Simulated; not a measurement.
# Single-point calculation, with input and output: CH₃BOS

The run: single-point calculation of CH₃BOS. Method and program: RKS B3LYP-D4/def2-TZVPP.

The geometry comes from this level: PBE0-D4/def2-TZVP.

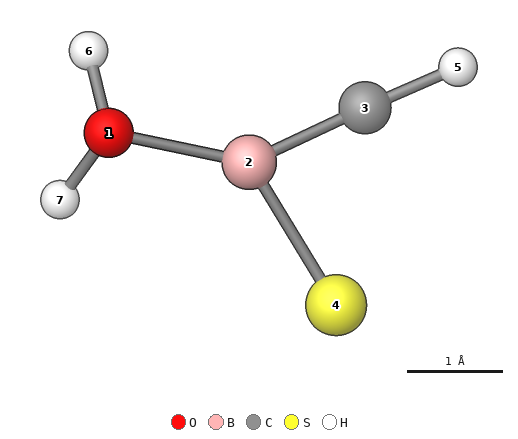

*The structure (ball-and-stick view, seen on its broad side; atoms are numbered from 1 in the order of the input).*

Input:
```yaml
crystal:
  periodic: [false, false, false]
  atoms:
    - {symbol: O, position_ang: [1.263132, 0.029853, 0.499349]}
    - {symbol: B, position_ang: [-0.041875, -0.088217, -0.258540]}
    - {symbol: C, position_ang: [-1.214187, 0.551982, -0.505076]}
    - {symbol: S, position_ang: [-0.833445, -1.423205, -1.107806]}
    - {symbol: H, position_ang: [-2.101920, 1.070558, -0.797607]}
    - {symbol: H, position_ang: [1.204973, 0.675462, 1.220826]}
    - {symbol: H, position_ang: [1.528956, -0.840612, 0.839479]}
basis:
  gaussian: {orbitals: def2-TZVPP}
hamiltonian: {xc: {name: B3LYP}, dispersion: d4}
```

Run on 2 threads of Arm Neoverse V2, 23 GiB of memory available, shared host.

Run as:
```bash
dft run in.yaml --threads 2 --pin off --events-out ev --progress --plain --max-ram 4352MiB
```

Log:
```
Functional definition: B3LYP
  name "B3LYP"
  cite "Stephens, Devlin, Chabalowski & Frisch, J. Phys. Chem. 98, 11623 (1994) doi:10.1021/j100096a001"
  cite "Becke, Phys. Rev. A 38, 3098 (1988) doi:10.1103/PhysRevA.38.3098"
  cite "Lee, Yang & Parr, Phys. Rev. B 37, 785 (1988) doi:10.1103/PhysRevB.37.785"
  cite "Vosko, Wilk & Nusair, Can. J. Phys. 58, 1200 (1980) doi:10.1139/p80-159"
  parameter a0 = 0.2
  parameter ax = 0.72
  parameter ac = 0.81
  exchange = (1 - a0 - ax)*slater_x + ax*b88_x + a0*exact_x
  correlation = (1 - ac)*vwn_rpa_c + ac*lyp_c
973 factors; their error is unknown
mean field evaluation 1: about -14631.9089 eV, gradient 7.4e1 eV
mean field evaluation 2: about -14588.3740 eV, gradient 1.2e2 eV
mean field evaluation 4: about -14643.6496 eV, gradient 1.4e1 eV
mean field evaluation 8: about -14644.0119 eV, gradient 1.6e-1 eV
mean field evaluation 16: about -14644.0220 eV, gradient 5.2e-4 eV
mean field -14644.02199973 eV, -538.1578824153 hartree, gradient 5.9e-5 eV, S^2 0.000000; 0 other end points of the search recorded, 0 dependent functions left out
reference -14644.02222416 eV, -538.1578906632 hartree; 19, 19 occupied and 158, 158 virtual orbitals, 973 factors
Total energy: -14644.23301480 eV, -538.1656370764 hartree
```

Key numbers:

| quantity | value |
| --- | --- |
| outcome | converged |
| total energy | −14644.2330 eV |
| mean-field energy | −14644.0222 eV |
| dispersion energy | −0.2108 eV |
| SCF solution under orbital rotations | stable |
| wall time | 2.5 s (CPU time 4.8 s) |
| peak memory | 0.34 GiB |
